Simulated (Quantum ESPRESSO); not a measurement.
**Run report: RbFe$_{2}$As$_{2}$, band-structure run (part 1 of 2)**

System: RbFe$_{2}$As$_{2}$ (I4/mmm, 5 atoms in the cell).
Method: Kohn-Sham DFT of a periodic cell, PBEsol, GBRV 1.5 PBEsol, spin-polarised (Quantum ESPRESSO 7.5).

The structure derives from a Materials Project entry.

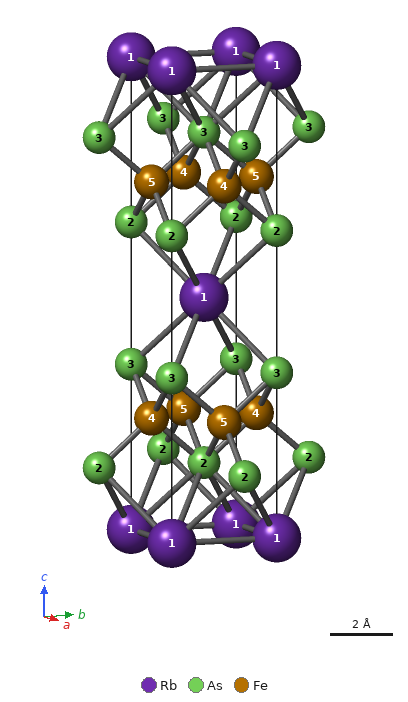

Figure 1. The structure as given in the input (ball-and-stick view of the cell 2 times as large as that of the calculation, set on its symmetry axes, seen slightly off an axis; bonded neighbours outside the cell are drawn too; atoms are numbered from 1 in the order of the input). An atom can appear more than once, as a periodic image.

Input file:
```
&CONTROL
  calculation = 'scf'
  prefix = 'pwscf'
  outdir = './tmp'
  pseudo_dir = './pseudo'
  tprnfor = .true.
  tstress = .true.
  disk_io = 'low'
/
&SYSTEM
  ibrav = 0
  celldm(1) = 8
  nat = 5
  ntyp = 3
  ecutwfc = 56
  ecutrho = 448
  nbnd = 38
  occupations = 'smearing'
  smearing = 'fd'
  degauss = 0.00367493
  nspin = 2
  starting_magnetization(1) = 0
  starting_magnetization(2) = 0
  starting_magnetization(3) = 0.1875
/
&ELECTRONS
  conv_thr = 1d-09
  electron_maxstep = 120
  mixing_beta = 0.3
/
ATOMIC_SPECIES
Rb    85.4678 rb_pbesol_v1.uspp.F.UPF
As    74.9216 as_pbesol_v1.uspp.F.UPF
Fe    55.8450 fe_pbesol_v1.5.uspp.F.UPF
CELL_PARAMETERS alat
 -0.4296898757450   0.4296898757450   1.8215358015043
  0.4296898757450  -0.4296898757450   1.8215358015043
  0.4296898757450   0.4296898757450  -1.8215358015043
ATOMIC_POSITIONS crystal
Rb     0.0000000000    0.0000000000    0.0000000000
As     0.6504747900    0.6504747900    0.0000000000
As     0.3495252100    0.3495252100    0.0000000000
Fe     0.2500000000    0.7500000000    0.5000000000
Fe     0.7500000000    0.2500000000    0.5000000000
K_POINTS automatic
8 8 8 0 0 0
```

File bands.in:
```
&CONTROL
  calculation = 'bands'
  prefix = 'pwscf'
  outdir = './tmp'
  pseudo_dir = './pseudo'
  disk_io = 'low'
  verbosity = 'high'
/
&SYSTEM
  ibrav = 0
  celldm(1) = 8
  nat = 5
  ntyp = 3
  ecutwfc = 56
  ecutrho = 448
  nbnd = 38
  occupations = 'smearing'
  smearing = 'fd'
  degauss = 0.00367493
  nspin = 2
  starting_magnetization(1) = 0
  starting_magnetization(2) = 0
  starting_magnetization(3) = 0.1875
/
&ELECTRONS
  conv_thr = 1d-08
  electron_maxstep = 120
  mixing_beta = 0.3
  diago_full_acc = .true.
  startingwfc = 'random'
/
ATOMIC_SPECIES
Rb    85.4678 rb_pbesol_v1.uspp.F.UPF
As    74.9216 as_pbesol_v1.uspp.F.UPF
Fe    55.8450 fe_pbesol_v1.5.uspp.F.UPF
CELL_PARAMETERS alat
 -0.4296898757450   0.4296898757450   1.8215358015043
  0.4296898757450  -0.4296898757450   1.8215358015043
  0.4296898757450   0.4296898757450  -1.8215358015043
ATOMIC_POSITIONS crystal
Rb     0.0000000000    0.0000000000    0.0000000000
As     0.6504747900    0.6504747900    0.0000000000
As     0.3495252100    0.3495252100    0.0000000000
Fe     0.2500000000    0.7500000000    0.5000000000
Fe     0.7500000000    0.2500000000    0.5000000000
K_POINTS crystal
60
 0.0000000000  0.0000000000  0.0000000000 1
-0.0500000000  0.0500000000  0.0000000000 1
-0.1000000000  0.1000000000  0.0000000000 1
-0.1500000000  0.1500000000  0.0000000000 1
-0.2000000000  0.2000000000  0.0000000000 1
-0.2500000000  0.2500000000  0.0000000000 1
-0.3000000000  0.3000000000  0.0000000000 1
-0.3500000000  0.3500000000  0.0000000000 1
-0.4000000000  0.4000000000  0.0000000000 1
-0.4500000000  0.4500000000  0.0000000000 1
-0.5000000000  0.5000000000  0.0000000000 1
-0.5000000000  0.5000000000 -0.0278230556 1
-0.4606519213  0.4606519213 -0.0671711343 1
-0.4213038426  0.4213038426 -0.1065192130 1
-0.3819557639  0.3819557639 -0.1458672917 1
-0.3426076852  0.3426076852 -0.1852153704 1
-0.3032596065  0.3032596065 -0.2245634491 1
-0.2639115278  0.2639115278 -0.2639115278 1
-0.2262098810  0.2262098810 -0.2262098810 1
-0.1885082341  0.1885082341 -0.1885082341 1
-0.1508065873  0.1508065873 -0.1508065873 1
-0.1131049405  0.1131049405 -0.1131049405 1
-0.0754032937  0.0754032937 -0.0754032937 1
-0.0377016468  0.0377016468 -0.0377016468 1
 0.0000000000  0.0000000000  0.0000000000 1
 0.1666666667  0.1666666667 -0.1666666667 1
 0.3333333333  0.3333333333 -0.3333333333 1
 0.5000000000  0.5000000000 -0.5000000000 1
 0.4662730754  0.5337269246 -0.5337269246 1
 0.4325461508  0.5674538492 -0.5674538492 1
 0.3988192262  0.6011807738 -0.6011807738 1
 0.3650923016  0.6349076984 -0.6349076984 1
 0.3313653770  0.6686346230 -0.6686346230 1
 0.2976384524  0.7023615476 -0.7023615476 1
 0.2639115278  0.7360884722 -0.7360884722 1
 0.0000000000  0.5000000000 -0.5000000000 1
-0.0312500000  0.5312500000 -0.4687500000 1
-0.0625000000  0.5625000000 -0.4375000000 1
-0.0937500000  0.5937500000 -0.4062500000 1
-0.1250000000  0.6250000000 -0.3750000000 1
-0.1562500000  0.6562500000 -0.3437500000 1
-0.1875000000  0.6875000000 -0.3125000000 1
-0.2187500000  0.7187500000 -0.2812500000 1
-0.2500000000  0.7500000000 -0.2500000000 1
 0.0278230556  0.9721769444 -0.5000000000 1
 0.0641443590  0.9358556410 -0.5000000000 1
 0.1004656624  0.8995343376 -0.5000000000 1
 0.1367869658  0.8632130342 -0.5000000000 1
 0.1731082693  0.8268917307 -0.5000000000 1
 0.2094295727  0.7905704273 -0.5000000000 1
 0.2457508761  0.7542491239 -0.5000000000 1
 0.2820721795  0.7179278205 -0.5000000000 1
 0.3183934829  0.6816065171 -0.5000000000 1
 0.3547147863  0.6452852137 -0.5000000000 1
 0.3910360898  0.6089639102 -0.5000000000 1
 0.4273573932  0.5726426068 -0.5000000000 1
 0.4636786966  0.5363213034 -0.5000000000 1
 0.5000000000  0.5000000000 -0.5000000000 1
-0.5000000000  0.5000000000  0.0000000000 1
-0.2500000000  0.7500000000 -0.2500000000 1
```

Machine: 2 threads of Arm Neoverse V1, 24 GiB of memory available, shared host.

Launch command:
```bash
OMP_NUM_THREADS=1 mpirun -n 2 pw.x -nk 2 -in pw.in > pw.out
OMP_NUM_THREADS=1 mpirun -n 2 pw.x -nk 2 -in bands.in > bands.out
```

Output:
```
This program is part of the open-source Quantum ESPRESSO suite
     for quantum simulation of materials; please cite
         "P. Giannozzi et al., J. Phys.:Condens. Matter 21 395502 (2009);
         "P. Giannozzi et al., J. Phys.:Condens. Matter 29 465901 (2017);
         "P. Giannozzi et al., J. Chem. Phys. 152 154105 (2020);
          URL
     in publications or presentations arising from this work. More details at

     Message from routine setup:
     using ibrav=0 with symmetry is DISCOURAGED, use correct ibrav instead

     K-points division:     npool     =       2
     Subspace diagonalization in iterative solution of the eigenvalue problem:
     a serial algorithm will be used

     G-vector sticks info
     --------------------
     sticks:   dense  smooth     PW     G-vecs:    dense   smooth      PW
     Sum        5047    2531    869               110247    39113    7937

     Using Slab Decomposition

     bravais-lattice index     =            0
     lattice parameter (alat)  =       8.0000  a.u.
     unit-cell volume          =     688.7758 (a.u.)^3
     number of atoms/cell      =            5
     number of atomic types    =            3
     number of electrons       =        51.00
     number of Kohn-Sham states=           38
     kinetic-energy cutoff     =      56.0000  Ry
     charge density cutoff     =     448.0000  Ry
     scf convergence threshold =      1.0E-09
     mixing beta               =       0.3000
     number of iterations used =            8  plain     mixing
     Exchange-correlation= SLA  PW   PSX  PSC
                           (   1   4  10   8   0   0   0)

     celldm(1)=   8.000000  celldm(2)=   0.000000  celldm(3)=   0.000000
     celldm(4)=   0.000000  celldm(5)=   0.000000  celldm(6)=   0.000000

     crystal axes: (cart. coord. in units of alat)
               a(1) = (  -0.429690   0.429690   1.821536 )
               a(2) = (   0.429690  -0.429690   1.821536 )
               a(3) = (   0.429690   0.429690  -1.821536 )

     reciprocal axes: (cart. coord. in units 2 pi/alat)
               b(1) = (  0.000000  1.163630  0.274494 )
               b(2) = (  1.163630  0.000000  0.274494 )
               b(3) = (  1.163630  1.163630  0.000000 )

     PseudoPot. # 1 for Rb read from file:
     rb_pbesol_v1.uspp.F.UPF
     Pseudo is Ultrasoft + core correction, Zval =  9.0
     Generated by new atomic code, or converted to UPF format
     Using radial grid of  881 points,  6 beta functions with:
                l(1) =   0
                l(2) =   0
                l(3) =   1
                l(4) =   1
                l(5) =   2
                l(6) =   2
     Q(r) pseudized with  8 coefficients,  rinner =    1.900   1.900   1.900
                                                       1.900   1.900

     PseudoPot. # 2 for As read from file:
     as_pbesol_v1.uspp.F.UPF
     Pseudo is Ultrasoft + core correction, Zval =  5.0
     Generated by new atomic code, or converted to UPF format
     Using radial grid of  875 points,  6 beta functions with:
                l(1) =   0
                l(2) =   0
                l(3) =   1
                l(4) =   1
                l(5) =   2
                l(6) =   2
     Q(r) pseudized with  8 coefficients,  rinner =    1.300   1.300   1.300
                                                       1.300   1.300

     PseudoPot. # 3 for Fe read from file:
     fe_pbesol_v1.5.uspp.F.UPF
     Pseudo is Ultrasoft + core correction, Zval = 16.0
     Generated by new atomic code, or converted to UPF format
     Using radial grid of  861 points,  6 beta functions with:
                l(1) =   0
                l(2) =   0
                l(3) =   1
                l(4) =   1
                l(5) =   2
                l(6) =   2
     Q(r) pseudized with  8 coefficients,  rinner =    1.000   1.000   1.000
                                                       1.000   1.000

     atomic species   valence    mass     pseudopotential
     Rb                9.00    85.46780     Rb( 1.00)
     As                5.00    74.92160     As( 1.00)
     Fe               16.00    55.84500     Fe( 1.00)

     Starting magnetic structure
     atomic species   magnetization
     Rb              0.000
     As              0.000
     Fe              0.188

     16 Sym. Ops., with inversion, found

   Cartesian axes

     site n.     atom                  positions (alat units)
         1        Rb     tau(   1) = (   0.0000000   0.0000000   0.0000000  )
         2        As     tau(   2) = (  -0.0000000   0.0000000   2.3697262  )
         3        As     tau(   3) = (  -0.0000000   0.0000000   1.2733454  )
         4        Fe     tau(   4) = (   0.4296899   0.0000000   0.9107679  )
         5        Fe     tau(   5) = (   0.0000000   0.4296899   0.9107679  )

     number of k points=    59  Fermi-Dirac smearing, width (Ry)=  0.0037
                       cart. coord. in units 2pi/alat
        k(    1) = (   0.0000000   0.0000000   0.0000000), wk =   0.0019531
        k(    2) = (   0.1454537   0.1454537   0.0000000), wk =   0.0078125
        k(    3) = (   0.2909075   0.2909075   0.0000000), wk =   0.0078125
        k(    4) = (   0.4363612   0.4363612   0.0000000), wk =   0.0078125
        k(    5) = (  -0.5818150  -0.5818150   0.0000000), wk =   0.0039062
        k(    6) = (   0.1454537   0.0000000   0.0343117), wk =   0.0156250
        k(    7) = (   0.2909075   0.1454537   0.0343117), wk =   0.0312500
        k(    8) = (   0.4363612   0.2909075   0.0343117), wk =   0.0312500
        k(    9) = (   0.5818150   0.4363612   0.0343117), wk =   0.0312500
        k(   10) = (   0.2909075   0.0000000   0.0686234), wk =   0.0156250
        k(   11) = (   0.4363612   0.1454537   0.0686234), wk =   0.0312500
        k(   12) = (   0.5818150   0.2909075   0.0686234), wk =   0.0312500
        k(   13) = (   0.7272687   0.4363612   0.0686234), wk =   0.0156250
        k(   14) = (   0.1454537  -0.1454537   0.0686234), wk =   0.0156250
        k(   15) = (   0.4363612   0.0000000   0.1029351), wk =   0.0156250
        k(   16) = (   0.5818150   0.1454537   0.1029351), wk =   0.0312500
        k(   17) = (   0.7272687   0.2909075   0.1029351), wk =   0.0312500
        k(   18) = (   0.1454537  -0.2909075   0.1029351), wk =   0.0312500
        k(   19) = (  -0.5818150  -0.0000000  -0.1372468), wk =   0.0078125
        k(   20) = (  -0.4363612   0.1454537  -0.1372468), wk =   0.0312500
        k(   21) = (  -0.2909075   0.2909075  -0.1372468), wk =   0.0156250
        k(   22) = (   0.2909075   0.2909075   0.0686234), wk =   0.0156250
        k(   23) = (   0.4363612   0.4363612   0.0686234), wk =   0.0156250
        k(   24) = (   0.5818150   0.5818150   0.0686234), wk =   0.0078125
        k(   25) = (   0.0000000   0.0000000   0.0686234), wk =   0.0039062
        k(   26) = (   0.4363612   0.2909075   0.1029351), wk =   0.0312500
        k(   27) = (   0.5818150   0.4363612   0.1029351), wk =   0.0312500
        k(   28) = (   0.0000000  -0.1454537   0.1029351), wk =   0.0156250
        k(   29) = (   0.5818150   0.2909075   0.1372468), wk =   0.0156250
        k(   30) = (   0.7272687   0.4363612   0.1372468), wk =   0.0156250
        k(   31) = (  -0.0000000  -0.2909075   0.1372468), wk =   0.0156250
        k(   32) = (   0.1454537  -0.1454537   0.1372468), wk =   0.0156250
        k(   33) = (  -1.1636299  -0.4363612  -0.1029351), wk =   0.0156250
        k(   34) = (  -1.0181762  -0.2909075  -0.1029351), wk =   0.0312500
        k(   35) = (   0.0000000   0.5818150  -0.0686234), wk =   0.0156250
        k(   36) = (  -1.0181762  -0.4363612  -0.0686234), wk =   0.0312500
        k(   37) = (  -0.8727224  -0.2909075  -0.0686234), wk =   0.0156250
        k(   38) = (   0.0000000   0.4363612  -0.0343117), wk =   0.0156250
        k(   39) = (   0.1454537   0.5818150  -0.0343117), wk =   0.0312500
        k(   40) = (  -0.8727224  -0.4363612  -0.0343117), wk =   0.0312500
        k(   41) = (   0.0000000   0.2909075   0.0000000), wk =   0.0078125
        k(   42) = (   0.1454537   0.4363612   0.0000000), wk =   0.0156250
        k(   43) = (   0.2909075   0.5818150   0.0000000), wk =   0.0156250
        k(   44) = (  -0.7272687  -0.4363612   0.0000000), wk =   0.0078125
        k(   45) = (   0.5818150   0.5818150   0.1372468), wk =   0.0039062
        k(   46) = (   0.0000000   0.0000000   0.1372468), wk =   0.0039062
        k(   47) = (  -0.0000000  -0.1454537   0.1715585), wk =   0.0156250
        k(   48) = (  -1.1636299  -0.2909075  -0.0686234), wk =   0.0156250
        k(   49) = (  -1.0181762  -0.1454537  -0.0686234), wk =   0.0156250
        k(   50) = (   0.0000000   0.7272687  -0.0343117), wk =   0.0156250
        k(   51) = (  -1.0181762  -0.2909075  -0.0343117), wk =   0.0312500
        k(   52) = (   0.0000000   0.5818150   0.0000000), wk =   0.0078125
        k(   53) = (   0.1454537   0.7272687   0.0000000), wk =   0.0156250
        k(   54) = (  -0.8727224  -0.2909075   0.0000000), wk =   0.0078125
        k(   55) = (  -0.0000000   0.0000000   0.2058702), wk =   0.0039062
        k(   56) = (  -1.1636299  -0.1454537  -0.0343117), wk =   0.0156250
        k(   57) = (   0.0000000   0.8727224   0.0000000), wk =   0.0078125
        k(   58) = (  -1.0181762  -0.1454537   0.0000000), wk =   0.0078125
```

The PBEsol band structure behind this (5 atoms in its input) needed 46 min of wall time on 2 MPI ranks of Arm Neoverse V1. The machine was shared with other jobs.
